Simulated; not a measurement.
# Band structure of Li₂NH

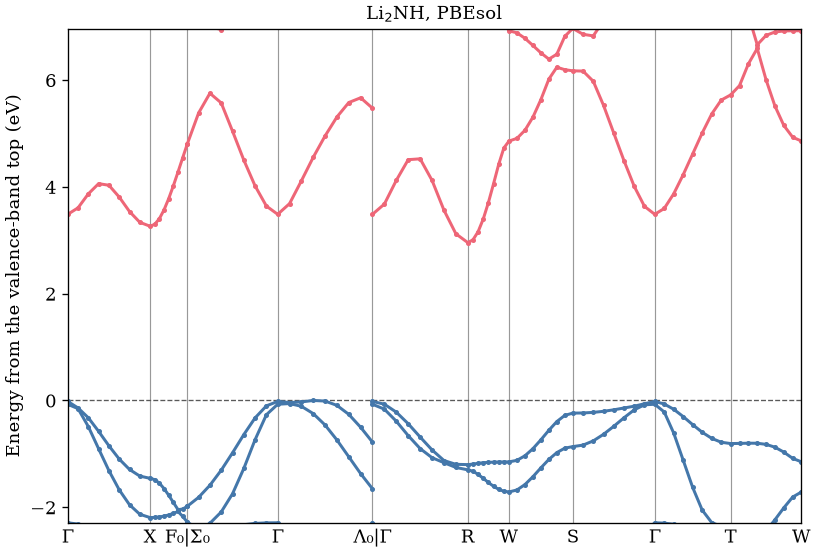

Li₂NH (space group Imm2, No. 44), a = 3.541 Å, b = 5.485 Å and c = 3.189 Å. The bands below were taken from a PBEsol calculation by the program (a plane-wave cutoff of 420 eV and 10 × 10 × 10 k-points). Dots are the computed points. Zero is the top of the valence band.

Along this path the valence-band top lies between Γ and Λ₀ (about 38 % of the way from Γ) and the conduction-band bottom at R. The gap between them is 2.96 eV and indirect; the smallest vertical gap is 3.50 eV, at Γ. Gaps from PBEsol tend to fall short of measured ones, often by a third or more. The run says nothing on whether this crystal structure is the stable one.

Measured cost of the runs behind these results (PBEsol, Li2HN, 4 atoms, k-mesh 10×10×10, cutoff 420 eV), all on 2 threads of Arm Neoverse V2, shared host:

| run | dense mesh | wall time |
| --- | --- | --- |
| cell relaxation | – | 9.1 s |
| SCF, dense-mesh levels and bands, from a saved state | 12×12×12 | 6.7 s |
